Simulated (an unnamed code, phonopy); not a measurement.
# Grüneisen parameters and expansion of TaC (Fm-3m), part 3 of 3

Aim: how the vibrations of TaC shift with volume, and the expansion that follows.

unnamed code; DFT LDA, scalar-relativistic, plane waves, PAW; PAW set soft_1.

So far. Step 9 (Lattice dynamics at this volume, V/V0 0.985): No mode is imaginary beyond numerical noise at the solved wavevectors. The highest zone-centre mode (no LO–TO term) moved by +2.9 % for a volume change of -1.5 %. Step 10 (A cell at another volume, V/V0 1.03): The run ends at a pressure of -10.00 GPa.

The database entry behind the starting cell differs from later determinations by our own check (0.1 to 0.3 % short, probably kX units), so it need not match the best structure at ambient conditions.

## Step 11: Lattice dynamics at this volume, V/V0 1.03

The same q-mesh and k-mesh are kept at every volume, so that much of their error can cancel in the differences.

input.yaml

```yaml
crystal:
  lattice:
    - [0.0, 2.228736154, 2.228736154]
    - [2.228736154, 0.0, 2.228736154]
    - [2.228736154, 2.228736154, 0.0]
  atoms:
    - { symbol: Ta, position: [0.0, 0.0, 0.0] }
    - { symbol: C, position: [0.5, 0.5, 0.5] }
kpoints:
  mp_grid: { grid: [16, 16, 16] }
hamiltonian:
  xc: lda
  pseudopotentials: { kind: paw, paw: { folder: soft_1 }, xc_functional: pbe }
scf:
  occupations: { method: methfessel_paxton, width: 0.2 }
  lower_state_search: "off"
output:
  eigenvalues: true
phonons:
  method: dfpt
  qmesh: [4, 4, 4]
  temperatures: { t_max: 1000, t_step: 50 }
  qpath:
    path:
      - [[0.0, 0.0, 0.0], [0.5, 0.0, 0.5], [0.625, 0.25, 0.625]]
      - [[0.375, 0.375, 0.75], [0.0, 0.0, 0.0], [0.5, 0.5, 0.5], [0.5, 0.25, 0.75], [0.5, 0.0, 0.5]]
    npoints: 10
```

On the command line:

```console
> dft run input.yaml --threads 8 --pin off --max-ram 16384MiB --backend cpu --events-out ev --progress --plain --runs-dir out
```

Numbers of over 12 decimals in the logs are rounded to 6 here.

The log of the run:

```text
[...]
Crystal: 2 atoms, lattice volume = 22.141 Å³
Basis set: ecut = 420 eV, 411 PW (Γ), exchange–correlation on 48×48×48 points (8 copies of the dense FFT grid, shifted against one another)
Bands: 13, of which v1, the nominal top of the filled ones, is band 9 counted from 1 (8 counted from 0)
Symmetry: 48 space group operations
k-points: 145 of 4096
[...]
k-point 144: bands = [... 5 lower, 14.2573, 14.5921, 14.5921, 21.1184, 21.1184, 23.5787, 24.4403, 25.9334, ... 4 higher]
[...]
ASR residual: 1.316e-4 → 0.000e0 eV/Å²; symmetrization residual: 1.032e-6 eV/Å²
  ASR residual per site (eV/Å²): 9.42e-5 1.32e-4
  Γ frequencies (cm⁻¹): 0.00 0.00 0.00 541.66 541.66 541.66
--- Phonons (arbitrary-q DFPT): 8 irreducible q on the 4×4×4 mesh ---
[...]
interpolated dispersion: 62 rows × 6 modes
[...]
[key lines of the parts left out:]
SCF converged after 8 iterations
Free energy (F): -9927.713157 eV
Fermi energy:    19.486000 eV
```

Run time: 2.3 min. Hardware: 8 threads of Arm Neoverse V1, shared host; peak memory 3.2 GiB.

No LO-TO term. Phonon branches along the path, in cm⁻¹:

```csv
point,branch 1,branch 2,branch 3,branch 4,branch 5,branch 6
Γ,0,0,0,542,542,542
X,150,150,171,580,580,617
U,135,162,164,586,605,616
jump to K,135,162,164,586,605,616
Γ,0,0,0,542,542,542
L,88,88,142,618,618,679
W,132,162,162,585,585,623
X,150,150,171,580,580,617
```

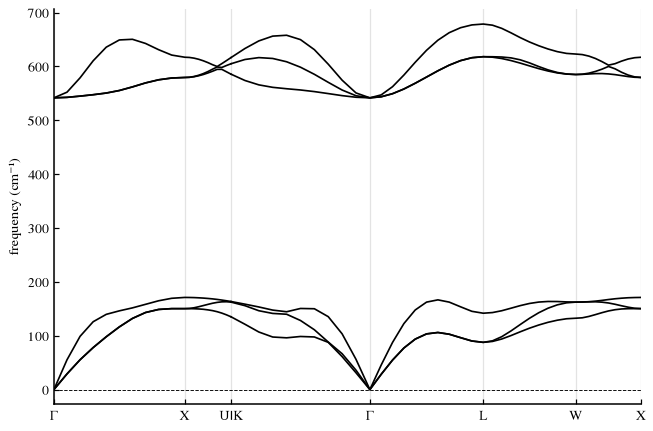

Phonon branches along the path.

No mode is imaginary beyond numerical noise at the solved wavevectors. The highest zone-centre mode (no LO–TO term) moved by -5.7 % for a volume change of +3.0 %.

## Step 12: Single point at a scaled cell, V/V0 0.97

Symmetry fixes every atom, so a single point at the scaled cell gives the energy and pressure of this member.

The cell differs from the one that the last finished run ended in (a 3.152 → 3.089 Å, b 3.152 → 3.089 Å, c 3.152 → 3.089 Å).

input.yaml, the sections that differ from step 11:

```yaml
crystal:
  lattice:
    - [0.0, 2.1845911066, 2.1845911066]
    - [2.1845911066, 0.0, 2.1845911066]
    - [2.1845911066, 2.1845911066, 0.0]
  atoms:
    - { symbol: Ta, position: [0.0, 0.0, 0.0] }
    - { symbol: C, position: [0.5, 0.5, 0.5] }
output:
  forces: true
  stress: true
  eigenvalues: true
  write_density: true
  write_potential: true
  elf: true
  volumetric_format: npy
# kpoints, hamiltonian, scf: as in step 11
# phonons: removed
```

The log of the run:

```text
[...]
Crystal: 2 atoms, lattice volume = 20.852 Å³
Basis set: ecut = 420 eV, 411 PW (Γ)
Bands: 13, of which v1, the nominal top of the filled ones, is band 9 counted from 1 (8 counted from 0)
Symmetry: 48 space group operations
[...]
k-points: 145 of 4096
[...]
--- Band table (eV; the first three rows and the last of 145) ---
  k-point 0: bands = [... 5 lower, 19.3721, 19.3721, 19.3721, 20.3438, 20.3438, 20.3438, 21.5499, 21.5499]
  k-point 1: bands = [... 5 lower, 18.7724, 19.1334, 19.1334, 19.9296, 19.9296, 20.7174, 22.4378, 22.4378]
  k-point 2: bands = [... 5 lower, 17.7289, 18.2377, 18.2377, 20.0918, 20.0918, 21.1679, 23.8652, 23.8652]
  k-point 144: bands = [... 5 lower, 15.3170, 15.7495, 15.7495, 22.5542, 22.5542, 25.2960, 26.2726, 27.9466]
[key lines of the parts left out:]
SCF converged after 6 iterations
Free energy (F): -9927.710905 eV
Fermi energy:    20.796088 eV
P = ⅓ Tr σ = 11.6763 GPa (116.763 kbar)
```

Wall time 0.77 s (8 threads); peak memory 0.33 GiB.

The run ends at a pressure of 11.68 GPa.

## Step 13: Phonons, V/V0 0.97

The same q-mesh and k-mesh are kept at every volume, so that much of their error can cancel in the differences.

input.yaml, the sections that differ from step 12:

```yaml
output:
  eigenvalues: true
phonons:
  method: dfpt
  qmesh: [4, 4, 4]
  temperatures: { t_max: 1000, t_step: 50 }
  qpath:
    path:
      - [[0.0, 0.0, 0.0], [0.5, 0.0, 0.5], [0.625, 0.25, 0.625]]
      - [[0.375, 0.375, 0.75], [0.0, 0.0, 0.0], [0.5, 0.5, 0.5], [0.5, 0.25, 0.75], [0.5, 0.0, 0.5]]
    npoints: 10
# crystal, kpoints, hamiltonian, scf: as in step 12
```

The log of the run:

```text
[...]
Crystal: 2 atoms, lattice volume = 20.852 Å³
Basis set: ecut = 420 eV, 411 PW (Γ), exchange–correlation on 48×48×48 points (8 copies of the dense FFT grid, shifted against one another)
Bands: 13, of which v1, the nominal top of the filled ones, is band 9 counted from 1 (8 counted from 0)
Symmetry: 48 space group operations
k-points: 145 of 4096
[...]
k-point 144: bands = [... 5 lower, 15.3170, 15.7495, 15.7495, 22.5542, 22.5542, 25.2960, 26.2726, 27.9466, ... 4 higher]
[...]
ASR residual: 1.447e-4 → 0.000e0 eV/Å²; symmetrization residual: 8.375e-7 eV/Å²
  ASR residual per site (eV/Å²): 6.92e-5 1.45e-4
  Γ frequencies (cm⁻¹): 0.00 0.00 0.00 607.99 607.99 607.99
--- Phonons (arbitrary-q DFPT): 8 irreducible q on the 4×4×4 mesh ---
[...]
interpolated dispersion: 62 rows × 6 modes
[...]
[key lines of the parts left out:]
SCF converged after 8 iterations
Free energy (F): -9927.710905 eV
Fermi energy:    20.796089 eV
```

It took 2.3 min on 8 threads; peak memory 3.1 GiB; 16 min of CPU time.

No mode is imaginary beyond numerical noise at the solved wavevectors. The highest zone-centre mode (no LO–TO term) moved by +5.9 % for a volume change of -3.0 %.

## Step 14: A cell at another volume, V/V0 1.05

Symmetry fixes every atom, so a single point at the scaled cell gives the energy and pressure of this member.

The cell differs from the one that the last finished run ended in (a 3.089 → 3.172 Å, b 3.089 → 3.172 Å, c 3.089 → 3.172 Å).

input.yaml, the sections that differ from step 13:

```yaml
crystal:
  lattice:
    - [0.0, 2.2430692563, 2.2430692563]
    - [2.2430692563, 0.0, 2.2430692563]
    - [2.2430692563, 2.2430692563, 0.0]
  atoms:
    - { symbol: Ta, position: [0.0, 0.0, 0.0] }
    - { symbol: C, position: [0.5, 0.5, 0.5] }
output:
  forces: true
  stress: true
  eigenvalues: true
# kpoints, hamiltonian, scf: as in step 13
# phonons: removed
```

The log of the run:

```text
[...]
Crystal: 2 atoms, lattice volume = 22.571 Å³
Basis set: ecut = 420 eV, 459 PW (Γ)
Bands: 13, of which v1, the nominal top of the filled ones, is band 9 counted from 1 (8 counted from 0)
Symmetry: 48 space group operations
[...]
k-points: 145 of 4096
[...]
--- Band table (eV; the first three rows and the last of 145) ---
  k-point 0: bands = [... 5 lower, 17.7885, 17.7885, 17.7885, 18.6622, 18.6622, 18.6622, 19.7251, 19.7251]
  k-point 1: bands = [... 5 lower, 17.2160, 17.5513, 17.5513, 18.2831, 18.2831, 19.0057, 20.5541, 20.5541]
  k-point 2: bands = [... 5 lower, 16.2160, 16.7092, 16.7092, 18.4380, 18.4380, 19.4079, 21.8677, 21.8677]
  k-point 144: bands = [... 5 lower, 13.9288, 14.2369, 14.2369, 20.6724, 20.6724, 23.0467, 23.8739, 25.3116]
[key lines of the parts left out:]
SCF converged after 7 iterations
Free energy (F): -9927.678354 eV
Fermi energy:    19.078566 eV
P = ⅓ Tr σ = -15.8440 GPa (-158.440 kbar)
```

The job ended after 0.68 s (8 threads; peak memory 0.33 GiB).

The run ends at a pressure of -15.84 GPa.

## Step 15: Phonons, V/V0 1.05

Phonons at this volume give one point of F(V, T); meshes stay fixed along the series.

Edit input.yaml of step 14 so:

```diff
@@ -17,4 +17,11 @@
 output:
-  forces: true
-  stress: true
   eigenvalues: true
+phonons:
+  method: dfpt
+  qmesh: [4, 4, 4]
+  temperatures: { t_max: 1000, t_step: 50 }
+  qpath:
+    path:
+      - [[0.0, 0.0, 0.0], [0.5, 0.0, 0.5], [0.625, 0.25, 0.625]]
+      - [[0.375, 0.375, 0.75], [0.0, 0.0, 0.0], [0.5, 0.5, 0.5], [0.5, 0.25, 0.75], [0.5, 0.0, 0.5]]
+    npoints: 10
```

The log of the run:

```text
[...]
Crystal: 2 atoms, lattice volume = 22.571 Å³
Basis set: ecut = 420 eV, 459 PW (Γ), exchange–correlation on 48×48×48 points (8 copies of the dense FFT grid, shifted against one another)
Bands: 13, of which v1, the nominal top of the filled ones, is band 9 counted from 1 (8 counted from 0)
Symmetry: 48 space group operations
k-points: 145 of 4096
[...]
k-point 144: bands = [... 5 lower, 13.9288, 14.2369, 14.2369, 20.6724, 20.6724, 23.0467, 23.8739, 25.3116, ... 4 higher]
[...]
ASR residual: 1.273e-4 → 0.000e0 eV/Å²; symmetrization residual: 1.082e-6 eV/Å²
  ASR residual per site (eV/Å²): 9.40e-5 1.27e-4
  Γ frequencies (cm⁻¹): 0.00 0.00 0.00 520.43 520.43 520.43
--- Phonons (arbitrary-q DFPT): 8 irreducible q on the 4×4×4 mesh ---
[...]
interpolated dispersion: 62 rows × 6 modes
[...]
[key lines of the parts left out:]
SCF converged after 8 iterations
Free energy (F): -9927.678355 eV
Fermi energy:    19.078575 eV
```

It took 2.4 min on 8 threads; peak memory 3.3 GiB; 17 min of CPU time.

No LO-TO term. The phonon branches at the labelled points (cm⁻¹):

```csv
point,branch 1,branch 2,branch 3,branch 4,branch 5,branch 6
Γ,0,0,0,520,520,520
X,146,146,164,560,560,598
U,129,156,158,567,586,598
jump to K,129,156,158,567,586,598
Γ,0,0,0,520,520,520
L,79,79,134,599,599,661
W,125,157,157,566,566,605
X,146,146,164,560,560,598
```

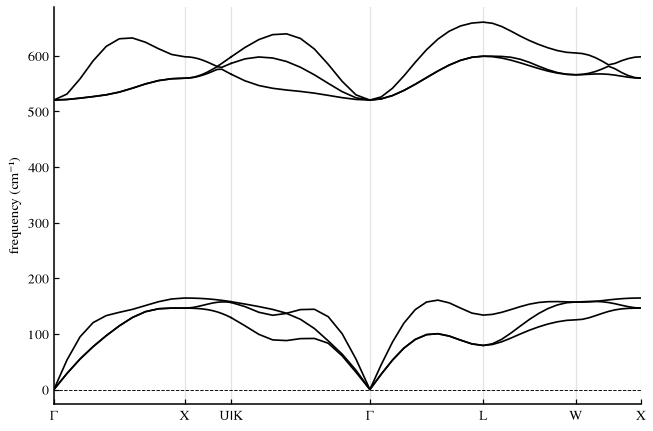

Phonon branches along the path.

No mode is imaginary beyond numerical noise at the solved wavevectors. The highest zone-centre mode (no LO–TO term) moved by -9.4 % for a volume change of +5.0 %.

## Step 16: Mode Grüneisen parameters

This step: DFT LDA, scalar-relativistic, plane waves, PAW; PAW set soft_1 (phonopy 4.10.0).

Numbers from this step:

* share of modes with a negative Grüneisen parameter: 0

Mean Grüneisen, by row:

```csv
T (K),heat-capacity-weighted mean,root mean square
50,2.116,2.246
100,2.056,2.164
200,1.952,2.048
300,1.883,1.969
500,1.833,1.913
800,1.814,1.89
```

Table of mean mode Grueneisen parameter by wavenumber:

```csv
wavenumber (cm⁻¹),mean mode Grueneisen parameter
12,-
59,1.04
82,1.33
130,2.25
177,1.76
224,-
247,-
295,-
342,-
365,-
412,-
460,-
483,-
530,-
577,1.84
624,1.6
648,1.5
695,1.38
```

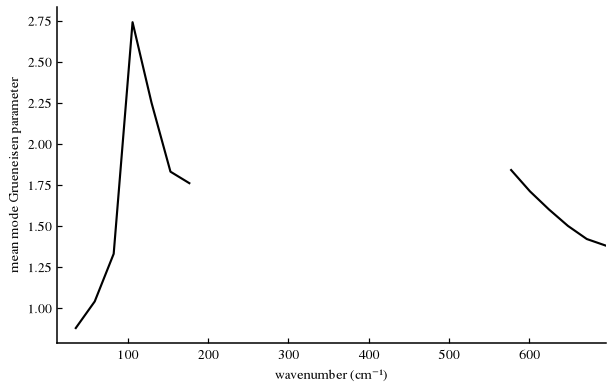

Mean mode Grueneisen parameter against wavenumber.

Volume series, by row:

```csv
V/V0,V (Å³/atom),pressure (GPa),E - E0 (meV/atom),gap (eV),zero-point energy (meV/atom),lowest on the path (cm⁻¹),highest at Gamma without the LO-TO term (cm⁻¹)
0.97,10.43,11.68,11.48,0,75.99,0,608
0.985,10.59,5.611,2.804,0,74.17,0,591
1,10.75,0,0,0,72.37,0,574.3
1.015,10.91,-5.193,2.634,0,70.6,0,557.9
1.03,11.07,-9.996,10.29,0,68.86,0,541.7
1.05,11.29,-15.84,27.67,0,66.57,0,520.4
```

Table of optical frequency at Gamma without the LO-TO term, mode 4 by V/V0:

```csv
V/V0,"optical frequency at Gamma without the LO-TO term, mode 4 (cm⁻¹)"
0.9700,608
0.9850,591
1.0000,574
1.0150,558
1.0300,542
1.0500,520
```

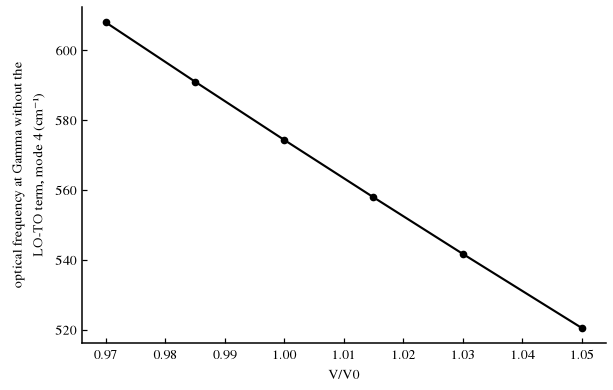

Optical frequency at Gamma without the LO-TO term, mode 4, plotted against V/V0.

Grüneisen at points, by row:

```csv
point,branch,frequency (cm⁻¹),mode Grüneisen parameter
Γ,4,574.3,1.92
X,1,156.1,1.24
X,3,180.8,1.77
X,4,609.9,1.7
X,6,646.3,1.54
U,1,143.9,2.05
U,2,171.4,1.78
U,4,614.5,1.6
U,5,633.7,1.54
U,6,645.1,1.5
K,1,143.9,2.05
K,2,171.4,1.78
K,4,614.5,1.6
K,5,633.7,1.54
K,6,645.1,1.5
L,1,100,4.05
L,3,153.9,2.64
L,4,647,1.52
L,6,706.7,1.34
W,1,143.4,2.58
W,2,169.9,1.45
W,4,614.6,1.63
W,6,650.5,1.43
```

## Step 17: Free-energy fit

This step gave:

```yaml
volume_expansion_coefficient_at_300_k: 15.4 1e-6/K
isothermal_bulk_modulus_at_300_k: 346.7 GPa
c_p_at_300_k: 18.33 J/mol-atom/K
grueneisen_parameter_at_300_k: 1.918
```

Table of energy (each curve on its own zero) by volume; values in meV/atom:

```csv
volume (Å³/atom),static,F at 0 K,F at 300 K,F at 1300 K
10.426,11.5,16.0,18.5,35.1
10.587,2.8,5.55,7.12,17.4
10.748,0,0.95,1.57,5.47
10.909,2.63,1.81,1.44,-1.23
11.071,10.3,7.72,6.31,-3.12
11.286,27.7,22.8,19.9,1.19
```

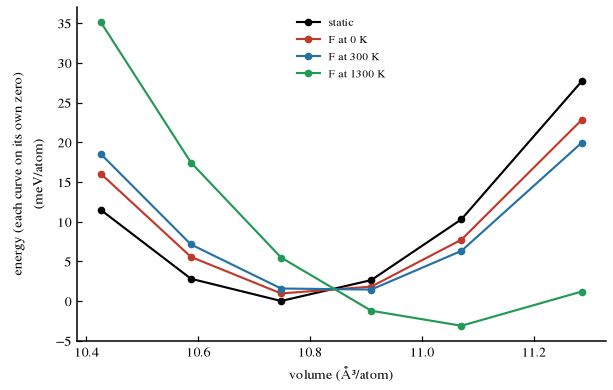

Energy (each curve on its own zero), plotted against volume.

Phonopy-qha, vinet fit of F(V) at each temperature; no electronic free energy. Qha vinet, by row:

```csv
T (K),fitted volume (Å³/atom),alpha_V (1e-6/K),B_T (GPa),C_P (J/mol-atom/K),Grueneisen
100,10.81,8.1,352.8,8.989,2.067
150,10.81,10.49,351.6,11.84,2.036
200,10.82,12.41,350.1,14.35,1.983
250,10.82,14.06,348.5,16.55,1.943
300,10.83,15.4,346.7,18.33,1.918
350,10.84,16.47,344.9,19.72,1.902
400,10.85,17.32,342.9,20.79,1.892
450,10.86,18.01,341,21.63,1.886
500,10.87,18.59,339,22.29,1.883
550,10.88,19.07,337,22.82,1.882
600,10.89,19.5,334.9,23.25,1.883
650,10.9,19.87,332.8,23.61,1.884
700,10.91,20.22,330.7,23.92,1.886
750,10.92,20.53,328.6,24.18,1.889
800,10.93,20.83,326.4,24.42,1.892
850,10.95,21.11,324.3,24.62,1.895
900,10.96,21.39,322.1,24.81,1.899
950,10.97,21.65,319.8,24.98,1.904
1000,10.98,21.91,317.6,25.13,1.908
1050,10.99,22.17,315.3,25.28,1.913
1100,11.01,22.42,313.1,25.41,1.918
1150,11.02,22.68,310.8,25.54,1.923
1200,11.03,22.93,308.4,25.67,1.928
1250,11.04,23.19,306.1,25.79,1.933
```

The volume expansion coefficient, phonopy-qha, Vinet by temperature:

```csv
temperature (K),"volume expansion coefficient, phonopy-qha, Vinet (1e-6/K)"
75,6.22
150,10.5
225,13.3
275,14.8
350,16.5
425,17.7
500,18.6
575,19.3
650,19.9
700,20.2
775,20.7
850,21.1
925,21.5
1000,21.9
1075,22.3
1125,22.6
1200,22.9
1275,23.3
```

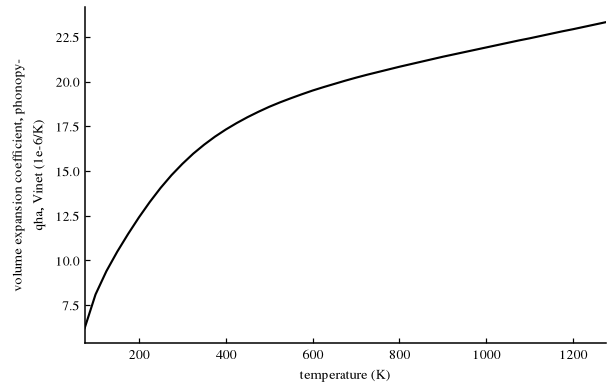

Volume expansion coefficient, phonopy-qha, Vinet against temperature.

The fit gives a volume expansion of 15.4 × 10⁻⁶/K at 300 K.

## Step 18: What came out

| Item | Value |
| --- | --- |
| volume expansion coefficient at 300 K | 15.4 1e-6/K |
| isothermal bulk modulus at 300 K | 346.7 GPa |
| C_P at 300 K | 18.33 J/mol-atom/K |
| Grüneisen parameter at 300 K | 1.918 |
| mean mode Grüneisen parameter at 300 K | 1.88 |

Near room temperature TaC expands by 15.4 × 10⁻⁶/K in volume by LDA, with C_P = 18.3 J/(mol K) per mole of atoms and B_T = 347 GPa. C_P at room temperature is 73 % of the classical 3R an atom, so the stiffest modes are still partly frozen out. The fit leaves out the electrons' free energy, which adds to C_P and to the expansion of a metal at high temperature. The heat-capacity-weighted Grüneisen parameter goes from 2.12 at 50 K to 1.81 at 800 K. Weighting γ by the density of states and each mode's heat capacity at 300 K, modes below 240 cm⁻¹ give about 72 % of the sum of γC that drives the expansion, those up to 470 cm⁻¹ 0 % and the rest 28 %. Among the labelled points γ is largest for branch 1 at L (100 cm⁻¹, 4.0) and smallest for branch 1 at X (156 cm⁻¹, 1.2). The PAW files were made for PBE and are used here under another functional, for which the program regenerates the frozen cores.

[Logs are printed without paths, hosts, clocks, repeated set-up lines and the standing remarks that a program may print on its own settings, such as how far it seeks lower states.]

[Hosts, paths, dates, database ids (printed as entryN), source tags and the programs' standing remarks are cut or masked in the printed files.]

[A step with changed settings may run another functional than the one named; its input shows which.]

[Of the runs on displaced cells, only some may be shown.]
